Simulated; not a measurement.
## Dy³⁺: atomic calculation

The Dy³⁺ ion in the configuration [Xe] 4f9 (high spin). Computed at this level: scalar-relativistic Kohn-Sham, XLYP, spin-polarised, spherical densities, finite nucleus (the in-house radial solver).

### Input
```
Z 66
configuration [Xe] 4f9
relativity scalar-relativistic
functional xlyp
spin polarised
nucleus finite rms 5.2218 fm
c 137.035999084
```

Energies in input and log are in hartree, lengths in bohr (the nuclear radius in fm).

Hardware: 1 thread of Arm Neoverse N1, 77 GiB of memory available, shared host.

Launched within a batch (the task file carries these settings):
```bash
python <driver script> task.json out
```

### Log
```
1s      1   1.0000       -1973.16037680
2s      1   1.0000        -329.57863722
2p      1   3.0000        -292.60231272
3s      1   1.0000         -74.32784434
3p      1   3.0000         -62.97449543
3d      1   5.0000         -48.35458368
4s      1   1.0000         -15.72249591
4p      1   3.0000         -11.97925063
4d      1   5.0000          -6.87906744
4f      1   7.0000          -1.32736076
5s      1   1.0000          -2.90446054
5p      1   3.0000          -1.98937436
1s      2   1.0000       -1973.16037191
2s      2   1.0000        -329.57693176
2p      2   3.0000        -292.60109038
3s      2   1.0000         -74.25279366
3p      2   3.0000         -62.89973746
3d      2   5.0000         -48.29729130
4s      2   1.0000         -15.55432680
4p      2   3.0000         -11.81363116
4d      2   5.0000          -6.71706924
4f      2   2.0000          -1.18420877
5s      2   1.0000          -2.82723228
5p      2   3.0000          -1.93287862
Etot -12156.391550562099
Ekin 13113.496829876663
Encl -29671.95946601403
Eh 4665.8734098338655
Exc -263.8023242585964
err 2.3650671636772043e-09
it 16
```

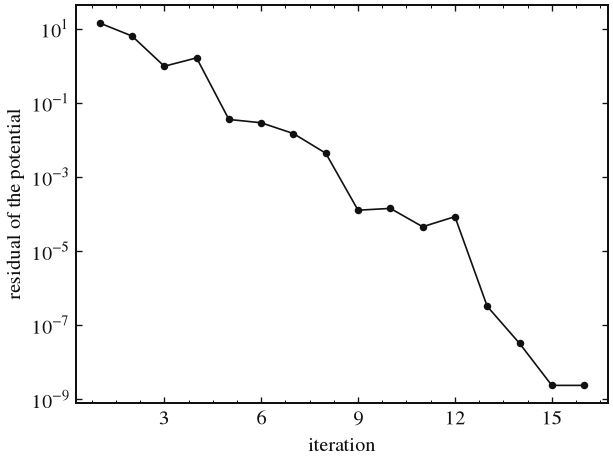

Fig. 1: Convergence: residual of the potential against the iteration. The residual falls almost steadily, with no more than small rises or pauses. It goes from 14 to 2.4×10⁻⁹ in 16 steps.

### Orbitals

| orbital | occupation | energy (eV) | ⟨r⟩ (bohr) | outer maximum (bohr) |
| --- | --- | --- | --- | --- |
| 1s up | 1 | −53692.4 | 0.02112 | 0.0134 |
| 1s down | 1 | −53692.4 | 0.02112 | 0.0134 |
| 2s up | 1 | −8968.3 | 0.08977 | 0.0760 |
| 2s down | 1 | −8968.2 | 0.08977 | 0.0760 |
| 2p up | 3 | −7962.1 | 0.07945 | 0.0617 |
| 2p down | 3 | −7962.1 | 0.07945 | 0.0617 |
| 3s up | 1 | −2022.6 | 0.2346 | 0.215 |
| 3s down | 1 | −2020.5 | 0.2345 | 0.215 |
| 3p up | 3 | −1713.6 | 0.2335 | 0.212 |
| 3p down | 3 | −1711.6 | 0.2333 | 0.212 |
| 3d up | 5 | −1315.8 | 0.2122 | 0.173 |
| 3d down | 5 | −1314.2 | 0.2120 | 0.173 |
| 4s up | 1 | −427.831 | 0.5294 | 0.494 |
| 4s down | 1 | −423.255 | 0.5295 | 0.494 |
| 4p up | 3 | −325.972 | 0.5607 | 0.516 |
| 4p down | 3 | −321.465 | 0.5610 | 0.516 |
| 4d up | 5 | −187.189 | 0.6075 | 0.534 |
| 4d down | 5 | −182.781 | 0.6085 | 0.534 |
| 5s up | 1 | −79.034 | 1.269 | 1.14 |
| 5s down | 1 | −76.933 | 1.282 | 1.15 |
| 5p up | 3 | −54.134 | 1.473 | 1.29 |
| 5p down | 3 | −52.596 | 1.494 | 1.31 |
| 4f up | 7 | −36.119 | 0.7970 | 0.533 |
| 4f down | 2 | −32.224 | 0.8241 | 0.535 |

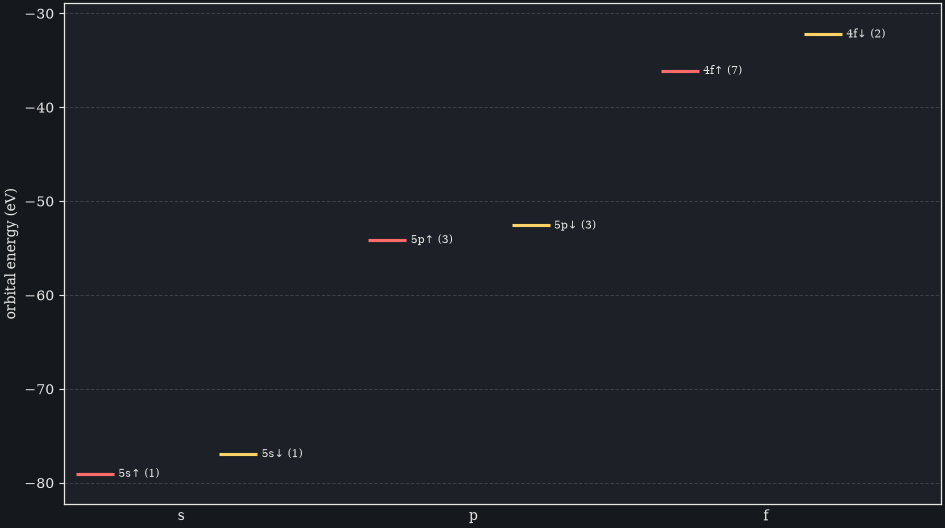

Fig. 2: The outer levels are drawn by angular momentum (occupations in brackets, up spins at the left of each column and down spins at the right). The highest occupied level is 4f down at −32.2 eV. From the top down the occupied levels run 4f down (−32.2 eV), 4f up (−36.1 eV), 5p down (−52.6 eV), 5p up (−54.1 eV), 5s down (−76.9 eV), 5s up (−79.0 eV). The largest exchange splitting (down less up) among the shells drawn in both spins is that of 4f, 3.90 eV.

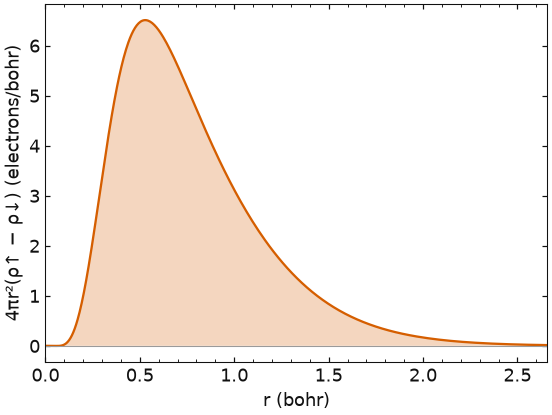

Fig. 3: The radial spin density. The curve integrates to 5 unpaired electrons, held by 4f (+5). Its largest value, 6.51 electrons/bohr, lies near r = 0.53 bohr. Regions of the opposite sign are negligible.

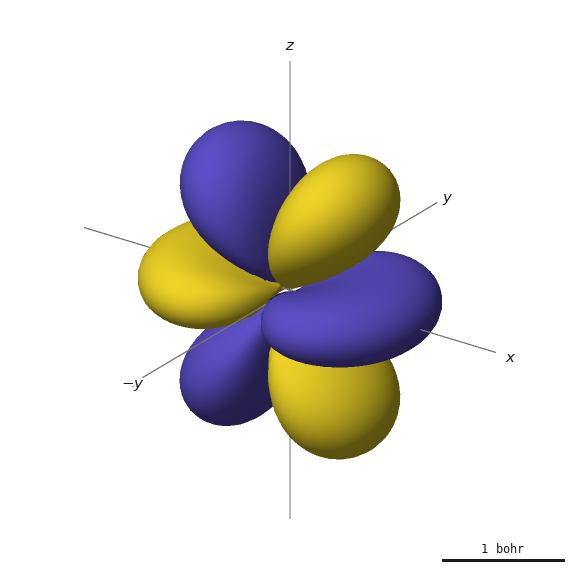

Fig. 4: One occupied orbital of up spin is shown. The surface of constant |ψ| that holds about 85 % of the electron is drawn, yellow where ψ is positive and blue where it is negative. The radial function comes from the spherical calculation and is multiplied by a real spherical harmonic; the overall sign is chosen so that the largest lobe of P(r) is positive; at the scalar-relativistic level it is the large component. It is 4f(xz²) of up spin. It has the nodal plane yz and two cones about z and no radial node. The maximum of P² lies at 0.533 bohr, ⟨r⟩ = 0.797 bohr, 90 % of the charge lies within 1.36 bohr, and the eigenvalue is −36.1 eV, with 7 electrons in the shell for this spin.

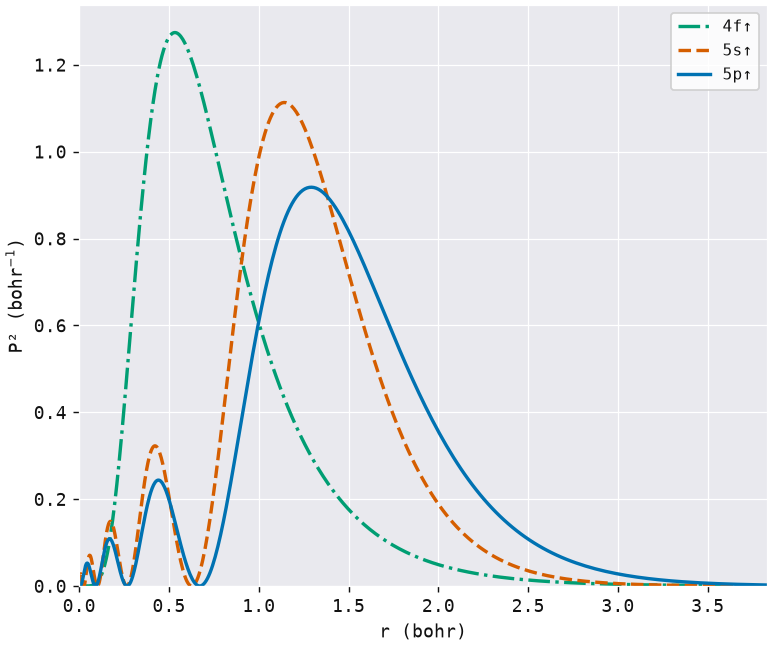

Fig. 5: The radial probability densities P² of 5p up, 5s up and 4f up. 4f up: outer maximum at 0.533 bohr, ⟨r⟩ = 0.797 bohr, 0 nodes, eigenvalue −36.1 eV; 5s up: outer maximum at 1.14 bohr, ⟨r⟩ = 1.27 bohr, 4 nodes, eigenvalue −79.0 eV; 5p up: outer maximum at 1.29 bohr, ⟨r⟩ = 1.47 bohr, 3 nodes, eigenvalue −54.1 eV. The innermost lobes are too small to be seen at this scale.

### Results in brief

- outcome: converged
- total energy: −12156.3916 hartree
- kinetic energy: 13113.4968 hartree
- electron–nucleus energy: −29671.9595 hartree
- Hartree energy: 4665.8734 hartree
- exchange–correlation energy: −263.802324 hartree
- radius at density 0.001 e/bohr³: 3.20 bohr
- SCF iterations: 16

Cost: the run behind this took 0.36 s on one thread of Arm Neoverse N1. The machine was shared with other jobs.
